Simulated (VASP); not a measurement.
# The crystal structure of TiPt₃

TiPt₃ in the cubic space group Pm3̄m, a = 4.062 Å. This is the relaxed structure, by vdW-DF2 in VASP.

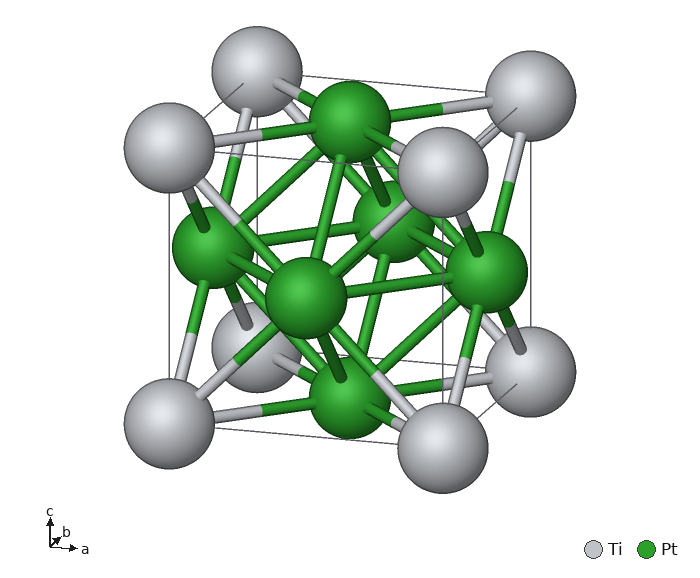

Thin lines mark the conventional cell.

Around each Ti lie twelve Pt, at the corners of a regular cuboctahedron, 2.87 Å away. Each Pt has eight Pt and four Ti neighbours, 2.87 Å away, at the corners of a regular cuboctahedron.

With 1 formula unit in a cell of 67.0 Å³ the density is 15.69 g/cm³.

The run (VASP, cell relaxation, vdW-DF2, TiPt3, 4 atoms, k-mesh 6×6×6, cutoff 400 eV) took 63 s on 2 MPI ranks of Intel Xeon Platinum 8488C (Sapphire Rapids), shared host.
